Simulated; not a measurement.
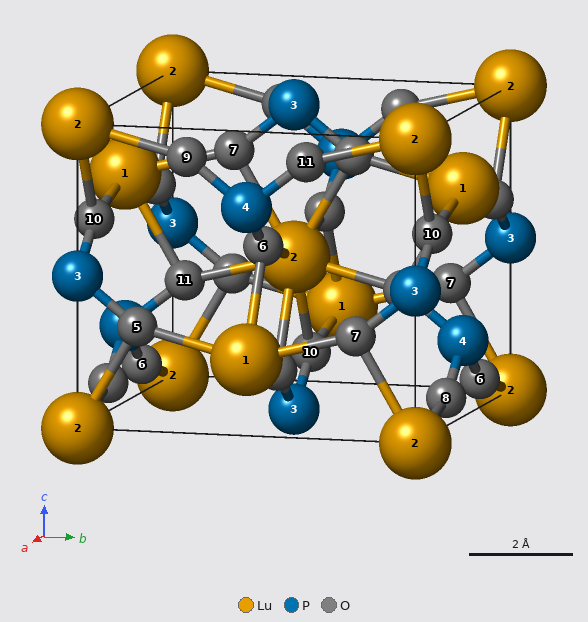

**Figure 1.** The input geometry (ball-and-stick view of the cell 2 times as large as that of the calculation, set on its symmetry axes, seen slightly off an axis; atoms are numbered from 1 in the order of the input).

**LuPO$_{4}$: field-gradient calculation**

- system: LuPO$_{4}$ (12 atoms in the cell)
- method: DFT, PBE, plane waves, PAW, no spin polarisation

The structure derives from an entry of the Crystallography Open Database. Figures and captions count atoms from 1; the log counts them from 0 in places.

**Input file**
```yaml
crystal:
  lattice:
    - [-3.4107, 3.4107, 2.99465]
    - [3.4107, -3.4107, 2.99465]
    - [3.4107, 3.4107, -2.99465]
  atoms:
    - { symbol: Lu, position: [0.75, 0.25, 0.5] }
    - { symbol: Lu, position: [0.0, 0.0, 0.0] }
    - { symbol: P, position: [0.5, 0.5, 0.0] }
    - { symbol: P, position: [0.25, 0.75, 0.5] }
    - { symbol: O, position: [0.5193, 0.3425, 0.1768] }
    - { symbol: O, position: [0.0925, 0.4157, 0.3232] }
    - { symbol: O, position: [0.1657, 0.3425, 0.8232] }
    - { symbol: O, position: [0.0925, 0.7693, 0.6768] }
    - { symbol: O, position: [0.2307, 0.9075, 0.3232] }
    - { symbol: O, position: [0.6575, 0.4807, 0.8232] }
    - { symbol: O, position: [0.5843, 0.9075, 0.6768] }
    - { symbol: O, position: [0.6575, 0.8343, 0.1768] }
kpoints:
  mp_grid: { grid: [4, 4, 4] }
scf:
  occupations: { method: fermi_dirac, width: 0.02 }
  algorithm: direct_min
hamiltonian:
  xc: pbe
  pseudopotentials: { kind: paw }
output:
  forces: true
  stress: true
  populations: true
  efg:
    quadrupole_moments_barn: { Lu: 3.49, O: -0.02558 }
    contact_densities: true
```

Hardware: 1 thread of Arm Neoverse V2, 24 GiB of memory available, shared host.

Launched with:
```bash
dft run input.yaml --threads 1 --pin off --max-ram 2560MiB --backend cpu --events-out ev --progress --plain --runs-dir out
```

**The program's output**
```
Lu: projections on atomic orbitals take those of the free atom [Kr 4d10] 4f14 5s2 5p6 5d1 6s2, of charge +0.00 (hamiltonian.pseudopotentials.projection_atoms); the dataset's partial waves leave at most 5.1e-5 of an orbital's norm unspanned inside its sphere
Lu: output.efg is read without spin–orbit coupling, which moves field gradients at and beside such atoms by some per cent and up to a factor of two; PAW files take it under magnetization.noncollinear and magnetization.spin_orbit
Engine: dft, aarch64-unknown-linux-gnu
Pseudopotentials: kind: paw
Pseudopotential: Lu, paw, valence charge 25, recommended cutoff 420 eV (normal), Lu.paw
Pseudopotential: P, paw, valence charge 5, recommended cutoff 420 eV (normal), P.paw
Pseudopotential: O, paw, valence charge 6, recommended cutoff 420 eV (normal), O.paw
Functional definition: PBE
  parameter kappa = 0.804
  parameter beta = 0.06672455060314922
  exchange = pbe_x(kappa = kappa, mu = beta*pi^2/3)
  correlation = pbe_c(beta = beta)
Crystal: 12 atoms, lattice volume = 139.346 Å³
Basis set: ecut = 420 eV, 2743 PW (Γ), exchange–correlation on 80×80×80 points (8 copies of the dense FFT grid, shifted against one another)
Bands: 66, of which v1, the nominal top of the filled ones, is band 54 counted from 1 (53 counted from 0)
Symmetry: 16 space group operations
Space group: I41/amd (ITA 141), of the structure as read, at distance tolerance 5.2e-5 Å
k-points: 13 of 64
Non-local potential: Lu, projectors of the file, l = 0: 3, l = 1: 2, l = 2: 2, l = 3: 3
Non-local potential: P, projectors of the file, l = 0: 2, l = 1: 2, l = 2: 2
Non-local potential: O, projectors of the file, l = 0: 2, l = 1: 2, l = 2: 1
PAW form: soft (Blöchl's): semilocal exchange-correlation on the pseudo side does not see the compensation charge
PAW one-centre angular grid: Lu, 590 points (default); XC on 64 Gauss nodes
PAW one-centre angular grid: P, 110 points (default); XC on 64 Gauss nodes
PAW one-centre angular grid: O, 110 points (default); XC on 64 Gauss nodes
Initial density: superposition of atomic densities (neutral atoms: chi_scale 0, normalization atom), corrected by the library's trained network
Initial wavefunctions: pseudopotential atomic-orbital guess
Functional: x = pbe(κ = 0.804, μ = 0.2195149727645171), c = pbe(β = 0.06672455060314922)
SCF iter   1: F=—  HF=-35531.340826 eV  |F-HF|=—  |Δ(HF+E_count)|=         —  Δρ=3.13e-3  dr2=2.03e-3  ethr=1.77e-3  ⟨swp⟩=10.0  Hψ=3982  notcnv=0
preconditioner: auto → Resta (q_TF=auto, 2.615 Å⁻¹)  ε∞=5.1  [insulator: Δε(μ)=6.086 eV  Ē_g=15.864 eV  σ=0.020 eV  W_gap=1.00  n_scr=46 (ndim 8)  ℏωp=32.1 eV  f_vac=0.079  D(μ)=0.00/eV (n_scr^D=0)  ε∞_Penn≈5.1]
SCF iter   2: F=—  HF=-35531.347166 eV  |F-HF|=—  |Δ(HF+E_count)|=   6.34e-3  Δρ=8.55e-4  dr2=8.66e-4  ethr=1.88e-6  ⟨swp⟩=7.7  Hψ=3582  notcnv=0  defer=26
SCF iter   3: F=—  HF=-35531.346929 eV  |F-HF|=—  |Δ(HF+E_count)|=   2.38e-4  Δρ=3.36e-4  dr2=1.55e-4  ethr=8.02e-7  ⟨swp⟩=5.1  Hψ=2169  notcnv=0  defer=13
iter 4 solved again at ethr=2.23e-9 eV; its pass at ethr=1.44e-7 eV (dr2=2.41e-6 eV) is discarded
SCF iter   4: F=—  HF=-35531.346878 eV  |F-HF|=—  |Δ(HF+E_count)|=   5.11e-5  Δρ=3.46e-5  dr2=3.23e-6  ethr=2.23e-9  ⟨swp⟩=4.3  Hψ=3857  notcnv=0  defer=5
eigensolver tolerance schedule calibrated: the retry pair's looser diagonalisation under-reported the residual by θ = 0.25 (0.14/decade); ethr = c·dr2/N_el runs at the constant in force after the calibration composes with the one it found (an armed cap, an earlier calibration), c = 5.1e-2
SCF iter   5: F=—  HF=-35531.346876 eV  |F-HF|=—  |Δ(HF+E_count)|=   1.38e-6  Δρ=6.53e-6  dr2=1.47e-7  ethr=1.53e-9  ⟨swp⟩=4.2  Hψ=2076  notcnv=0  defer=5
SCF iter   6: F=-35531.346876 eV  HF=-35531.346876 eV  |F-HF|=4.85e-9  |Δ(HF+E_count)|=   4.72e-8  Δρ=2.10e-6  dr2=5.38e-9  ethr=6.99e-11  ⟨swp⟩=3.4  Hψ=1883  notcnv=0  defer=5
SCF 1 converged in 6 iterations: F = -35531.346876 eV  dr2 = 5.38e-9
  Residual-converged pass: ⟨swp⟩=3.8  Hψ=2253  notcnv=0  max |occ|·‖R‖ = 6.4e-6 eV (tolerance 6.7e-6 eV)  dr2=7.09e-9  dr2_onsite=6.06e-10  max |Δocc| = 0.0e0
  greatest PAW one-centre occupation: 0.997 electrons in one spin orbital (limit 2), on the Lu atom at site 1 (counted from 0), in its partial waves of l = 0
```

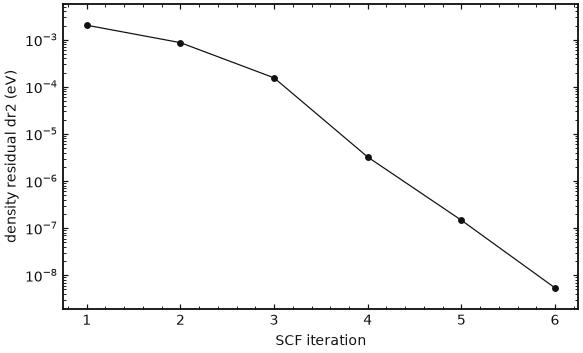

**Figure 2.** Convergence of the self-consistent field: density residual dr2 against the SCF iteration. The residual falls at every step.

```
SCF converged after 6 iterations
Stability not checked: this state was not tested for a lower state beside it, because a direct minimisation reached the state, and no test of it is asked (direct_minimisation; see scf.lower_state_search)
Free energy (F): -35531.346876 eV
Harris-Foulkes:  -35531.346876 eV  (|F-HF|=4.85e-9)
Internal energy: -35531.346876 eV  (E = F + TS)
E sigma→0 (E₀):  -35531.346876 eV
Fermi energy:    11.442884 eV
--- Per-component energies (eV) ---
  E_band       = -100.177441
  E_kinetic    = 2419.964895
  E_local      = -17630.555111  (includes V_loc(G=0)·N_el)
  E_nonlocal   = 1599.646086
  E_hartree    = 7256.192052
  E_xc         = -1159.648647
  E_vxc        = -1404.547743  (∫ρ·V_xc dr)
  E_paw        = -17155.163783  (= ΣΔE_a)
  E_vpaw       = 402.912150  (= ΣTr[D̂ρ^β])
  E_aug_tail   = 0.020370  (compensation charges beyond the density's cutoff)
  E_ewald      = -10861.802739
  E_smearing   = -0.000000  (= −TS)
  E_closure    = 0.000000  (closes the sum)
  Σ components = -35531.346876   (vs F -35531.346876, Δ=0.00e0)
--- Forces (eV/Å), atoms counted from 1 ---
  atom   1  Lu     0.00000000    -0.00000000     0.00000000
  atom   2  Lu     0.00000000     0.00000000     0.00000000
  atom   3  P     -0.00000000     0.00000000     0.00000000
  atom   4  P     -0.00000000    -0.00000000     0.00000000
  atom   5  O      0.00000000     0.74255656    -0.89625227
  atom   6  O     -0.74255656     0.00000000    -0.89625227
  atom   7  O     -0.00000000    -0.74255656    -0.89625227
  atom   8  O      0.74255656     0.00000000    -0.89625227
  atom   9  O     -0.00000000    -0.74255656     0.89625227
  atom  10  O     -0.74255656     0.00000000     0.89625227
  atom  11  O     -0.00000000     0.74255656     0.89625227
  atom  12  O      0.74255656     0.00000000     0.89625227
  max |Σ_I F_I| component: 4.44e-16 eV/Å
--- Stress (GPa, compression-positive) ---
        4.994171       0.000000      -0.000000
        0.000000       4.994171      -0.000000
        0.000000       0.000000       6.082569
  P = ⅓ Tr σ = 5.3570 GPa (53.570 kbar)
--- PAW observables at the nuclei: V_zz in 10²¹ V/m², potentials from the cell's mean, atoms counted from 1 ---
  atom   1  Lu V_zz =    -2.536407   η = 0.0000   by run symmetry: allowed   C_q = -214.0418 MHz
            electrostatic potential = -13866.364340 V   contact ρ = 6964788.229227 e/Å³
  atom   2  Lu V_zz =    -2.536407   η = 0.0000   by run symmetry: allowed   C_q = -214.0418 MHz
            electrostatic potential = -13866.364340 V   contact ρ = 6964788.229227 e/Å³
  atom   3  P  V_zz =    -0.369683   η = 0.0000   by run symmetry: allowed
            electrostatic potential = -1493.631497 V   contact ρ = 16007.072583 e/Å³
  atom   4  P  V_zz =    -0.369683   η = 0.0000   by run symmetry: allowed
            electrostatic potential = -1493.631497 V   contact ρ = 16007.072583 e/Å³
  atom   5  O  V_zz =    +8.769754   η = 0.2830   by run symmetry: allowed   C_q = -5.4243 MHz
            electrostatic potential = -625.057730 V   contact ρ = 2155.418593 e/Å³
  atom   6  O  V_zz =    +8.769754   η = 0.2830   by run symmetry: allowed   C_q = -5.4243 MHz
            electrostatic potential = -625.057730 V   contact ρ = 2155.418593 e/Å³
  atom   7  O  V_zz =    +8.769754   η = 0.2830   by run symmetry: allowed   C_q = -5.4243 MHz
            electrostatic potential = -625.057730 V   contact ρ = 2155.418593 e/Å³
  atom   8  O  V_zz =    +8.769754   η = 0.2830   by run symmetry: allowed   C_q = -5.4243 MHz
            electrostatic potential = -625.057730 V   contact ρ = 2155.418593 e/Å³
  atom   9  O  V_zz =    +8.769754   η = 0.2830   by run symmetry: allowed   C_q = -5.4243 MHz
            electrostatic potential = -625.057730 V   contact ρ = 2155.418593 e/Å³
  atom  10  O  V_zz =    +8.769754   η = 0.2830   by run symmetry: allowed   C_q = -5.4243 MHz
            electrostatic potential = -625.057730 V   contact ρ = 2155.418593 e/Å³
  atom  11  O  V_zz =    +8.769754   η = 0.2830   by run symmetry: allowed   C_q = -5.4243 MHz
            electrostatic potential = -625.057730 V   contact ρ = 2155.418593 e/Å³
  atom  12  O  V_zz =    +8.769754   η = 0.2830   by run symmetry: allowed   C_q = -5.4243 MHz
            electrostatic potential = -625.057730 V   contact ρ = 2155.418593 e/Å³
--- Band table (eV; the first three rows and the last of 13) ---
  k-point 0: bands = ["-45.0429", "-45.0342", "-15.9788", "-15.9788", "-15.9319", "-15.8677", "-15.7665", "-15.7665", "-12.2464", "-11.7198", "-9.3743", "-9.3644", "-9.1188", "-9.1188", "-8.9875", "-8.9875", "0.0007", "1.1826", "2.4691", "2.8120", "2.8120", "3.2923", "3.7746", "3.7746", "4.2390", "4.7118", "5.2209", "5.3562", "5.4118", "5.4118", "6.1156", "6.1156", "6.2555", "6.2555", "6.2869", "6.2869", "6.2917", "6.3414", "6.3463", "6.3786", "6.4220", "6.5379", "6.5379", "6.5628", "7.0517", "7.2296", "7.2428", "7.2428", "7.5981", "7.5981", "7.9447", "7.9614", "7.9614", "8.3997", "14.4848", "15.0080", "15.9919", "16.0183", "16.0232", "16.0232", "16.3881", "16.3881", "16.8137", "16.9803", "17.8580", "18.5996"]
  k-point 1: bands = ["-45.0416", "-45.0355", "-16.0057", "-15.9566", "-15.9199", "-15.8642", "-15.8086", "-15.7544", "-12.1156", "-11.7426", "-9.3412", "-9.3246", "-9.1843", "-9.1536", "-9.0928", "-9.0362", "0.3693", "1.3121", "2.7078", "2.7087", "2.7825", "3.4486", "3.4537", "3.4660", "4.5106", "4.8994", "5.1973", "5.4232", "5.5088", "5.5113", "6.0698", "6.1971", "6.2141", "6.2258", "6.2448", "6.2773", "6.2846", "6.3374", "6.3619", "6.3735", "6.4152", "6.4420", "6.4797", "6.5154", "6.8553", "6.9090", "7.0599", "7.0771", "7.5394", "7.6080", "7.9085", "7.9530", "7.9724", "8.2331", "14.7527", "15.2168", "15.5494", "15.8850", "15.9818", "16.0992", "16.1554", "16.8555", "17.1779", "17.8498", "18.0497", "18.5701"]
  k-point 2: bands = ["-45.0385", "-45.0385", "-15.9873", "-15.9873", "-15.8923", "-15.8923", "-15.7844", "-15.7844", "-11.8728", "-11.8728", "-9.2853", "-9.2853", "-9.2256", "-9.2256", "-9.1478", "-9.1478", "1.1123", "1.1123", "2.8393", "2.8393", "3.0016", "3.0016", "3.2342", "3.2342", "4.8928", "4.8928", "5.4702", "5.4702", "5.6796", "5.6796", "6.0326", "6.0326", "6.1695", "6.1695", "6.2632", "6.2632", "6.2840", "6.2840", "6.3593", "6.3593", "6.4581", "6.4581", "6.4622", "6.4622", "6.5837", "6.5837", "6.7510", "6.7510", "7.7657", "7.7657", "7.7750", "7.7750", "8.0200", "8.0200", "14.8407", "14.8407", "15.8941", "15.8941", "15.9896", "15.9896", "17.0214", "17.0214", "17.6837", "17.6837", "18.0706", "18.0706"]
  k-point 12: bands = ["-45.0385", "-45.0385", "-15.9964", "-15.9964", "-15.9045", "-15.9045", "-15.7535", "-15.7535", "-11.9492", "-11.9492", "-9.4250", "-9.4250", "-9.0632", "-9.0632", "-9.0484", "-9.0484", "0.7274", "0.7274", "2.6930", "2.6930", "3.1814", "3.1814", "3.7003", "3.7003", "4.8079", "4.8079", "5.2297", "5.2297", "6.0480", "6.0480", "6.1689", "6.1689", "6.1844", "6.1844", "6.2555", "6.2555", "6.3609", "6.3609", "6.3819", "6.3819", "6.3902", "6.3902", "6.5261", "6.5261", "6.5414", "6.5414", "7.1253", "7.1253", "7.3782", "7.3782", "7.4341", "7.4341", "7.7929", "7.7929", "15.6829", "15.6829", "16.1252", "16.1252", "16.3981", "16.3981", "16.5170", "16.5170", "16.9318", "16.9318", "18.3676", "18.3676"]
--- Löwdin populations: 12 sites ---
  site symbol       q [e]
     0     Lu     23.8521
     1     Lu     23.8521
     2      P      2.8012
     3      P      2.8012
     4      O      6.7282
     5      O      6.7282
     6      O      6.7282
     7      O      6.7282
     8      O      6.7282
     9      O      6.7282
    10      O      6.7282
    11      O      6.7282
  spilling = 0.008034 (of n_electrons = 108.000000)
```

**File populations.tsv**
```
# site	symbol	l	j	q
# orbitals = lowdin
# n_electrons = 108.000000
# spilling = 0.008034
# projection_atom_Lu: [Kr 4d10] 4f14 5s2 5p6 5d1 6s2
0	Lu	0_5S	-	1.987384
0	Lu	0_6S	-	0.347998
0	Lu	1_5P	-	5.985832
0	Lu	2_5D	-	1.535487
0	Lu	3_4F	-	13.995431
1	Lu	0_5S	-	1.987384
1	Lu	0_6S	-	0.347998
1	Lu	1_5P	-	5.985832
1	Lu	2_5D	-	1.535487
1	Lu	3_4F	-	13.995431
2	P	0_3S	-	0.762825
2	P	1_3P	-	2.038420
3	P	0_3S	-	0.762825
3	P	1_3P	-	2.038420
4	O	0_2S	-	1.653994
4	O	1_2P	-	5.074209
5	O	0_2S	-	1.653994
5	O	1_2P	-	5.074209
6	O	0_2S	-	1.653994
6	O	1_2P	-	5.074209
7	O	0_2S	-	1.653994
7	O	1_2P	-	5.074209
8	O	0_2S	-	1.653994
8	O	1_2P	-	5.074209
9	O	0_2S	-	1.653994
9	O	1_2P	-	5.074209
10	O	0_2S	-	1.653994
10	O	1_2P	-	5.074209
11	O	0_2S	-	1.653994
11	O	1_2P	-	5.074209
```

**Key numbers**

```json
{"quantity": "outcome", "value": "converged"}
{"quantity": "space group (tolerance 0.01 Å)", "value": "I4₁/amd (141)"}
{"quantity": "electrons treated", "value": "108"}
{"quantity": "free energy", "value": "−35531.3469 eV"}
{"quantity": "Fermi energy", "value": "11.443 eV"}
{"quantity": "gap on the k-point mesh", "value": "6.09 eV"}
{"quantity": "pressure", "value": "5.36 GPa"}
{"quantity": "field gradient V_zz (10²¹ V/m²)", "value": "Lu −2.54, Lu −2.54, P −0.37, P −0.37, O 8.77, O 8.77, O 8.77, O 8.77 (the first 8 of 12 sites)"}
{"quantity": "largest force (length of the vector)", "value": "1.164 eV/Å"}
{"quantity": "wall time", "value": "33 s"}
{"quantity": "peak memory", "value": "0.65 GiB"}
```

**Remarks**

Settings chosen away from the usual ones: scf.algorithm = "direct_min", kpoints.mp_grid.grid = [4, 4, 4]. These settings are looser than, or depart from, a standard set-up, so the numbers are not reference values for this system. Warnings of the run: the field gradients leave out spin–orbit coupling.
